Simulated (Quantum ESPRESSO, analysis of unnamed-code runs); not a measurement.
# V_H in MgH2 (P4_2/mnm): configuration coordinates (+1/0) (Quantum ESPRESSO), part 2 of 2

How strongly does a change of charge (+1/0) at V_H couple to the lattice of MgH2 (P4_2/mnm)? Model: a cell of 24 host atoms with 1 H taken out.

Quantum ESPRESSO 7.5; Quantum ESPRESSO plane-wave DFT, PBEsol, GBRV 1.5 PBEsol potentials; two charge states of a defect supercell and the line between their minima.

So far: The structure; Relaxation at charge +1; Relaxation at charge 0.

## Step 3: Relaxation at charge 0 (continued)

Level of this step: Quantum ESPRESSO plane-wave DFT, PBEsol, GBRV 1.5 PBEsol potentials; relaxation of all atoms of a defect supercell at fixed charge in a uniform background (Quantum ESPRESSO).

Levels next to the filling edge at the end (bands from 1, the run's own zero):

```tsv
spin	band	energy (eV)	filled by count
up	44	0.826	yes
up	45	1.050	yes
up	46	1.428	yes
up	47	1.776	yes
up	48	4.029	yes
up	49	5.496	no
up	50	5.543	no
up	51	5.641	no
up	52	5.646	no
up	53	6.173	no
down	43	0.560	yes
down	44	0.841	yes
down	45	1.127	yes
down	46	1.508	yes
down	47	1.784	yes
down	48	5.231	no
down	49	5.573	no
down	50	5.708	no
down	51	5.764	no
down	52	5.795	no
```

First to last step the energy falls by 0.174 eV; the largest move, 0.17 Å, is that of H11.

## Step 4: Single points along the line

The straight line between the two minima reduces the change of structure to one coordinate; points past both ends test how harmonic the wells are.

R(λ) = R₀ + λ (R₁ − R₀), centre of mass held: λ = 0 is the minimum of charge 0, λ = 1 that of charge +1. One of the runs, charge +1 at λ = 0:

pw.in

```
&CONTROL
  calculation = 'scf'
  prefix = 'pwscf'
  outdir = './tmp'
  pseudo_dir = './pseudo'
  tprnfor = .true.
  disk_io = 'low'
/
&SYSTEM
  ibrav = 0
  nat = 23
  ntyp = 2
  ecutwfc = 45
  ecutrho = 360
  nbnd = 55
  occupations = 'smearing'
  smearing = 'fd'
  degauss = 0.00073499
  tot_charge = 1
  nosym = .true.
/
&ELECTRONS
  conv_thr = 2d-08
  electron_maxstep = 100
  mixing_beta = 0.5
  startingpot = 'file'
  startingwfc = 'file'
/
ATOMIC_SPECIES
Mg    24.3050 mg_pbesol_v1.4.uspp.F.UPF
H      1.0080 h_pbesol_v1.4.uspp.F.UPF
CELL_PARAMETERS angstrom
   4.4731997705    4.4731997705    0.0000000000
  -4.4731997705    4.4731997705    0.0000000000
   0.0000000000    0.0000000000    6.0128666141
ATOMIC_POSITIONS crystal
Mg    -0.0001042230    0.5113826145    0.2499605554
Mg     0.4982557874   -0.0058945119    0.2492653107
[... 1 atom line left out ...]
Mg     0.4993539213    0.4925896216    0.0012178527
[... 6 atom lines left out ...]
H      0.4982631197    0.3032512472    0.2507283331
[... 3 atom lines left out ...]
Mg     0.4991466969    0.4948903022    0.4991222893
[... 1 atom line left out ...]
H      0.6892916481   -0.0062283919    0.4983368308
[... 2 atom lines left out ...]
H      0.3079996583   -0.0076698853    0.4985962758
[... 2 atom lines left out ...]
H      0.4988051305    0.3019685937    0.7491808766
K_POINTS gamma
```

Run with:

```bash
$ OMP_NUM_THREADS=1 mpirun -n 4 pw.x -in pw.in > pw.out
```

What it wrote:

```text
[shortened: banners, details of potentials and solvers, and blank lines are left out]
[banner, memory and clock lines left out]
     gamma-point specific algorithms are used
     bravais-lattice index     =            0
     lattice parameter (alat)  =      11.9545  a.u.
     unit-cell volume          =    1623.8457 (a.u.)^3
     number of atoms/cell      =           23
     number of atomic types    =            2
     number of electrons       =        94.00
     number of Kohn-Sham states=           55
     kinetic-energy cutoff     =      45.0000  Ry
     charge density cutoff     =     360.0000  Ry
     scf convergence threshold =      2.0E-08
     mixing beta               =       0.5000
     number of iterations used =            8  plain     mixing
     Exchange-correlation= SLA  PW   PSX  PSC
                           (   1   4  10   8   0   0   0)
     crystal axes: (cart. coord. in units of alat)
               a(1) = (   0.707107   0.707107   0.000000 )
[...]
The initial density is read from file :
     ./tmp/pwscf.save/charge-density
     Self-consistent Calculation
     iteration #  1     ecut=    45.00 Ry     beta= 0.50
     total energy              =   -1004.91406499 Ry
     estimated scf accuracy    <     102.63172384 Ry
     iteration #  2     ecut=    45.00 Ry     beta= 0.50
[...]
total energy              =   -1018.62301864 Ry
     estimated scf accuracy    <       0.00000002 Ry
     iteration # 11     ecut=    45.00 Ry     beta= 0.50
[...]
k = 0.0000 0.0000 0.0000 (  4135 PWs)   bands (ev):
   -72.0105 -71.9780 -71.9733 -71.3454 -71.2247 -71.2182 -71.0966 -71.0928
[...]
the Fermi energy is     3.1702 ev
!    total energy              =   -1018.62301865 Ry
     estimated scf accuracy    <          9.2E-10 Ry
[...]
convergence has been achieved in  11 iterations
     Forces acting on atoms (cartesian axes, Ry/au):
     atom    1 type  1   force =     0.00332553   -0.00400543   -0.00002845
[...]
Total force =     0.095465     Total SCF correction =     0.000066
```

Energies over each state's relaxed minimum (eV):

```tsv
λ	Q (amu½ Å)	charge +1	charge 0
-0.4	-0.828	1.0787	0.0953
0	0.000	0.5485	0.0000
0.5	1.035	0.1365	0.1372
1	2.070	0.0000	0.5084
1.4	2.898	0.0829	0.8757 *
```

A star marks a point with partly filled levels or a much changed spin density, which may lie on another state.

## Step 5: Configuration-coordinate diagram

Each curve is fitted by a parabola E = ½ Ω² Q² through its minimum; S = relaxation energy / ħΩ. Starred points are left out of the fits.

ΔQ = 2.070 amu½ Å, ΔR = 0.580 Å, modal mass 12.7 amu.

```tsv
state	ħΩ (meV)	relaxation energy (eV)	S	largest miss (meV)
charge +1	32.8	0.548	16.75	5.1
charge 0	31.6	0.508	16.07	13.3
```

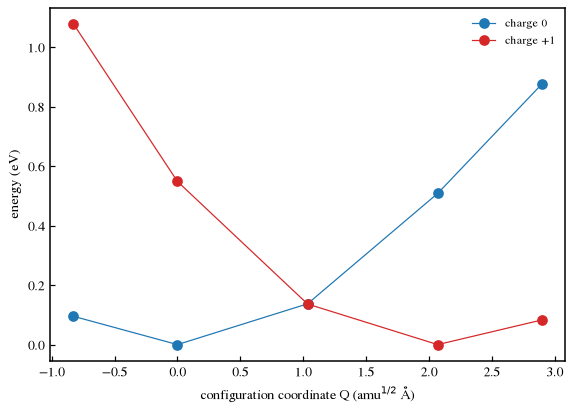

The computed points of both states, each from its own minimum.

## Step 6: What came out

```json
{"ΔQ": "2.07 amu½ Å", "relaxation energy of charge plus 1": "0.55 eV", "relaxation energy of charge 0": "0.51 eV", "Huang–Rhys factor of charge 0": "16.1"}
```

What this shows: The change of charge moves the atoms by ΔQ = 2.07 amu½ Å, and the cell's lattice takes up 0.55 eV (charge +1) and 0.51 eV (charge 0). From the minimum of charge 0 to that of charge +1 the largest moves are 0.34 to 0.36 Å, by 1 H and 1 Mg atoms, 1.9 to 2.5 Å from the defect's centre. These are differences at fixed charge from uncorrected cell energies; ions beyond the cell can't answer, so in an ionic host they are too small. No level is placed here, since that needs the host's edges and a correction. Limits: one start from small random displacements, which can miss a deeper distorted minimum; one cell of 23 atoms at the zone centre, images 6.0 Å apart; that one point can miss the host's band edges, so a level near an edge may be bound by the sampling alone; PBEsol makes the gap too small and tends to spread out bound carriers.

[Logs are printed without paths, hosts, clocks, repeated set-up lines and the standing remarks that a program may print on its own settings, such as how far it seeks lower states.]

[Hosts, paths, dates, database ids (printed as entryN), source tags and the programs' standing remarks are cut or masked in the printed files.]
